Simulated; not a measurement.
## Single-point calculation of Al₃Ni₂

The run: single-point calculation of Al₃Ni₂ (P-3m1, 5 atoms in the cell). Method and program: DFT, PBE, plane waves, PAW, Ueff = 6 eV on Ni d, no spin polarisation.

The structure derives from a Materials Project entry. Figures and captions count atoms from 1; the log counts them from 0 in places.

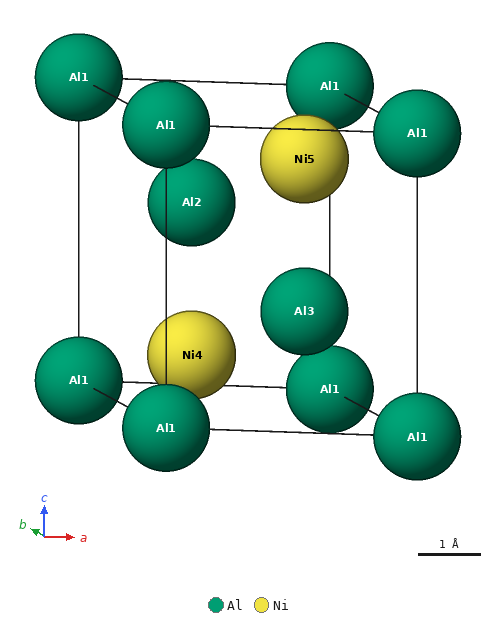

*The input geometry (spheres-only view of the cell of the calculation, seen slightly off an axis; atoms are numbered from 1 in the order of the input).*

## Summary

- outcome: converged
- space group (tolerance 0.01 Å): P-3m1 (164)
- electrons treated: 45
- free energy: −13289.6170 eV
- Fermi energy: 9.871 eV
- gap on the k-point mesh: none (metallic)
- pressure: −7.47 GPa
- largest force (length of the vector): 0.107 eV/Å
- hardware: 1 thread of Intel Xeon (Granite Rapids), 64 GiB of memory available, shared host
- wall time: 14 s
- peak memory: 0.67 GiB

## Remarks

Settings chosen away from the usual ones: scf.n_extra_bands set to 2; hamiltonian.hubbard set to {"sites": [{"species": "Ni", "l": "d", "u_eff": 6.0}], "double_counting": "fll"}. The run has no spin polarisation, so a magnetic state may lie lower. The cell is under a tension of 7.5 GPa at this level, so it is not at its equilibrium volume.

## The input
```yaml
crystal:
  lattice:
    - [4.1235969412, 0.0, 0.0]
    - [-2.0617984706, 3.5711397061, 0.0]
    - [0.0, 0.0, 5.003473236]
  atoms:
    - { symbol: Al, position: [0.0, 0.0, 0.0] }
    - { symbol: Al, position: [0.3333333333, 0.6666666667, 0.6488191897] }
    - { symbol: Al, position: [0.6666666667, 0.3333333333, 0.3511808103] }
    - { symbol: Ni, position: [0.3333333333, 0.6666666667, 0.1457900114] }
    - { symbol: Ni, position: [0.6666666667, 0.3333333333, 0.8542099886] }
basis:
  ecutwfc: 420
kpoints:
  mp_grid: { grid: [12, 12, 8] }
hamiltonian:
  xc: pbe
  hubbard: { sites: [{ species: Ni, l: d, u_eff: 6.0 }], double_counting: fll }
scf:
  occupations: { method: gaussian, width: 0.1 }
  n_extra_bands: 2
output:
  forces: true
  eigenvalues: true
  stress: true
```

Command:
```bash
dft run input.yaml --threads 1 --pin off --max-ram 2560MiB --backend cpu --events-out ev --progress --plain --runs-dir out
```

## The program's output
```
Al: projections on atomic orbitals take those of the free atom [Ne] 3s2 3p1, of charge +0.00 (hamiltonian.pseudopotentials.projection_atoms); the dataset's partial waves leave at most 3.3e-8 of an orbital's norm unspanned inside its sphere
Ni: projections on atomic orbitals take those of the free atom [Ne] 3s2 3p6 3d8 4s2, of charge +0.00 (hamiltonian.pseudopotentials.projection_atoms); the dataset's partial waves leave at most 1.6e-6 of an orbital's norm unspanned inside its sphere
scf.n_extra_bands = 2 over 23 filled bands (N_el = 45.0): the run solves 25 bands
Engine: dft, x86_64-unknown-linux-gnu
Pseudopotentials: kind: paw
Pseudopotential: Al, paw, valence charge 3, recommended cutoff 420 eV (normal), Al.paw
Pseudopotential: Ni, paw, valence charge 18, recommended cutoff 420 eV (normal), Ni.paw
Functional definition: PBE
  parameter kappa = 0.804
  parameter beta = 0.06672455060314922
  exchange = pbe_x(kappa = kappa, mu = beta*pi^2/3)
  correlation = pbe_c(beta = beta)
Crystal: 5 atoms, lattice volume = 73.681 Å³
Basis set: ecut = 420 eV, 1433 PW (Γ), exchange–correlation on 60×60×72 points (8 copies of the dense FFT grid, shifted against one another)
Bands: 25, of which v1, the nominal top of the filled ones, is band 23 counted from 1 (22 counted from 0)
Symmetry: 12 space group operations
Space group: P-3m1 (ITA 164), of the structure as read, at distance tolerance 4.2e-5 Å
k-points: 131 of 1152
Non-local potential: Al, projectors of the file, l = 0: 2, l = 1: 2, l = 2: 1
Non-local potential: Ni, projectors of the file, l = 0: 3, l = 1: 2, l = 2: 3, l = 3: 1
PAW form: soft (Blöchl's): semilocal exchange-correlation on the pseudo side does not see the compensation charge
PAW one-centre angular grid: Al, 110 points (default); XC on 64 Gauss nodes
PAW one-centre angular grid: Ni, 590 points (default); XC on 64 Gauss nodes
Initial density: superposition of atomic densities (chi_scale 0.1, normalization cell, long waves of neutral atoms under a Hubbard term (reshape's long-wave potential 0.01 eV rms, cloud 2.45 Å wide))
Initial wavefunctions: pseudopotential atomic-orbital guess
Functional: x = pbe(κ = 0.804, μ = 0.2195149727645171), c = pbe(β = 0.06672455060314922)
SCF iter   1: F=—  HF=-13292.182462 eV  |F-HF|=—  |Δ(HF+E_count)|=         —  Δρ=1.64e-1  dr2=1.95e1  ethr=3.10e-3  ⟨swp⟩=6.1  Hψ=13923  notcnv=0
preconditioner: auto → Kerker (q_TF=auto, 2.513 Å⁻¹)  [metal: Δε(μ)=0.032 eV  Ē_g=6.433 eV  σ=0.100 eV  W_gap=0.18  n_scr=22 (ndim 8)  ℏωp=23.3 eV  f_vac=0.000  D(μ)=1.02/eV (n_scr^D=2)]
SCF iter   2: F=—  HF=-13291.775243 eV  |F-HF|=—  |Δ(HF+E_count)|=   4.07e-1  Δρ=1.48e-1  dr2=7.99e0  ethr=3.10e-3  ⟨swp⟩=3.8  Hψ=9028  notcnv=0  defer=10
SCF iter   3: F=—  HF=-13290.314722 eV  |F-HF|=—  |Δ(HF+E_count)|=    1.46e0  Δρ=5.47e-2  dr2=3.53e0  ethr=3.10e-3  ⟨swp⟩=2.8  Hψ=7779  notcnv=0  defer=10
SCF iter   4: F=—  HF=-13289.667080 eV  |F-HF|=—  |Δ(HF+E_count)|=   6.48e-1  Δρ=2.14e-2  dr2=2.37e-1  ethr=3.10e-3  ⟨swp⟩=2.3  Hψ=6251  notcnv=0  defer=11
SCF iter   5: F=—  HF=-13289.643292 eV  |F-HF|=—  |Δ(HF+E_count)|=   2.38e-2  Δρ=5.95e-3  dr2=6.53e-2  ethr=5.27e-4  ⟨swp⟩=2.6  Hψ=5069  notcnv=0  defer=11
SCF iter   6: F=—  HF=-13289.619079 eV  |F-HF|=—  |Δ(HF+E_count)|=   2.42e-2  Δρ=4.35e-3  dr2=1.78e-2  ethr=1.45e-4  ⟨swp⟩=2.0  Hψ=5452  notcnv=0  defer=11
SCF iter   7: F=—  HF=-13289.616959 eV  |F-HF|=—  |Δ(HF+E_count)|=   2.12e-3  Δρ=6.70e-4  dr2=3.94e-4  ethr=3.97e-5  ⟨swp⟩=2.0  Hψ=4898  notcnv=0  defer=11
SCF iter   8: F=—  HF=-13289.616995 eV  |F-HF|=—  |Δ(HF+E_count)|=   3.68e-5  Δρ=1.53e-4  dr2=2.17e-5  ethr=8.75e-7  ⟨swp⟩=2.1  Hψ=5027  notcnv=0  defer=11
SCF iter   9: F=—  HF=-13289.616995 eV  |F-HF|=—  |Δ(HF+E_count)|=   5.81e-7  Δρ=6.52e-5  dr2=2.97e-6  ethr=4.82e-8  ⟨swp⟩=2.0  Hψ=5207  notcnv=0  defer=11
SCF iter  10: F=-13289.616994 eV  HF=-13289.616995 eV  |F-HF|=1.01e-8  |Δ(HF+E_count)|=   3.87e-7  Δρ=7.60e-6  dr2=2.41e-8  ethr=2.22e-10  ⟨swp⟩=4.8  Hψ=16034  notcnv=0
SCF 1 converged in 10 iterations: F = -13289.616994 eV  dr2 = 2.41e-8
  greatest PAW one-centre occupation: 1.002 electrons in one spin orbital (limit 2), on the Ni atom at site 4 (counted from 0), in its partial waves of l = 1
```

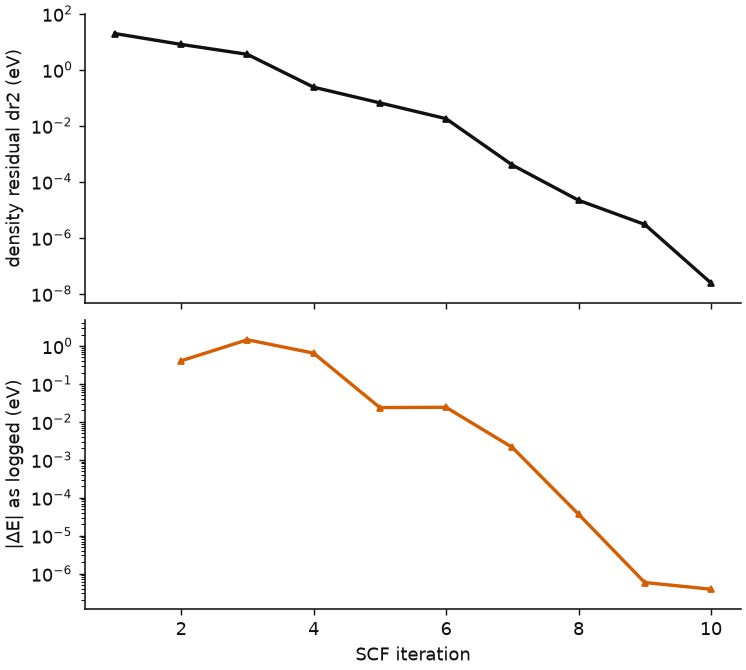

*Convergence of the self-consistent field: density residual dr2 and size of the energy change against the SCF iteration.*

The residual falls at every step.

```
SCF converged after 10 iterations
Free energy (F): -13289.616994 eV
Harris-Foulkes:  -13289.616995 eV  (|F-HF|=1.01e-8)
Internal energy: -13289.611515 eV  (E = F + TS)
E sigma→0 (E₀):  -13289.614255 eV
Entropy (-TS):   -0.005480 eV (-1.096 meV/atom)
Fermi energy:    9.870788 eV
--- Per-component energies (eV) ---
  E_band       = -797.691721
  E_kinetic    = 644.202862
  E_local      = -10523.224034  (includes V_loc(G=0)·N_el)
  E_nonlocal   = 1319.028381
  E_hartree    = 4603.246671
  E_xc         = -288.848202
  E_vxc        = -305.685395  (∫ρ·V_xc dr)
  E_hubbard    = 4.852680  (on-site DFT+U / exact-exchange correction)
  E_vhub       = -44.966667  (the Hubbard potential's part of the band-sum identity)
  E_paw        = -4678.816212  (= ΣΔE_a)
  E_vpaw       = -1093.552749  (= ΣTr[D̂ρ^β])
  E_aug_tail   = 0.001017  (compensation charges beyond the density's cutoff)
  E_ewald      = -4370.054677
  E_smearing   = -0.005480  (= −TS)
  E_closure    = 0.000000  (closes the sum)
  Σ components = -13289.616994   (vs F -13289.616994, Δ=0.00e0)
--- Forces (eV/Å), atoms counted from 1 ---
  atom   1  Al    -0.00000000    -0.00000000     0.00000000
  atom   2  Al    -0.00000000     0.00000000     0.09185161
  atom   3  Al     0.00000000    -0.00000000    -0.09185161
  atom   4  Ni     0.00000000    -0.00000000     0.10690507
  atom   5  Ni    -0.00000000     0.00000000    -0.10690507
  max |Σ_I F_I| component: 1.39e-17 eV/Å
--- Stress (GPa, compression-positive) ---
       -7.523172      -0.000000      -0.000000
       -0.000000      -7.523172      -0.000000
       -0.000000      -0.000000      -7.378385
  P = ⅓ Tr σ = -7.4749 GPa (-74.749 kbar)
--- Band table (eV; the first three rows and the last of 131) ---
  k-point 0: bands = ["-91.3202", "-91.3167", "-51.7959", "-51.7850", "-51.7675", "-51.7675", "-51.7516", "-51.7516", "0.1651", "4.7839", "5.2794", "5.9956", "5.9956", "6.3592", "6.3592", "7.3163", "7.3163", "7.6252", "7.6252", "8.0828", "8.2971", "11.3061", "11.3061", "13.0218", "13.0218"]
  k-point 1: bands = ["-91.3202", "-91.3167", "-51.7959", "-51.7851", "-51.7675", "-51.7675", "-51.7516", "-51.7516", "0.2564", "4.2174", "5.5746", "5.9825", "5.9825", "6.3531", "6.3531", "7.3362", "7.3362", "7.6340", "7.6340", "7.6712", "9.1613", "11.4117", "11.4117", "13.0723", "13.0723"]
  k-point 2: bands = ["-91.3202", "-91.3167", "-51.7959", "-51.7851", "-51.7675", "-51.7675", "-51.7516", "-51.7516", "0.5259", "3.3427", "5.8239", "5.9532", "5.9532", "6.3356", "6.3356", "7.3958", "7.3958", "7.4627", "7.6431", "7.6431", "10.5212", "11.7230", "11.7230", "13.2162", "13.2162"]
  k-point 130: bands = ["-91.3185", "-91.3185", "-51.7929", "-51.7929", "-51.7700", "-51.7573", "-51.7573", "-51.7494", "4.3013", "4.6558", "4.6558", "5.1342", "5.1342", "5.6750", "6.7110", "6.7823", "6.7823", "7.3962", "7.5793", "7.5793", "7.9301", "8.0970", "8.0970", "9.4122", "15.5847"]
Occupation matrices written to [file]
```

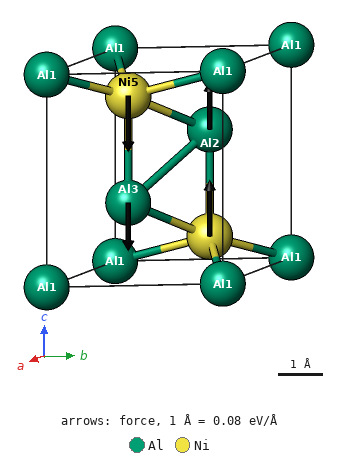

*Forces on the atoms as black arrows (ball-and-stick view of the cell of the calculation, seen slightly off an axis; atoms are numbered from 1 in the order of the input).*

The largest act on Ni4, Ni5 (0.11 eV/Å); Al2, Al3 (0.09 eV/Å). The geometry is not a stationary point of this energy.
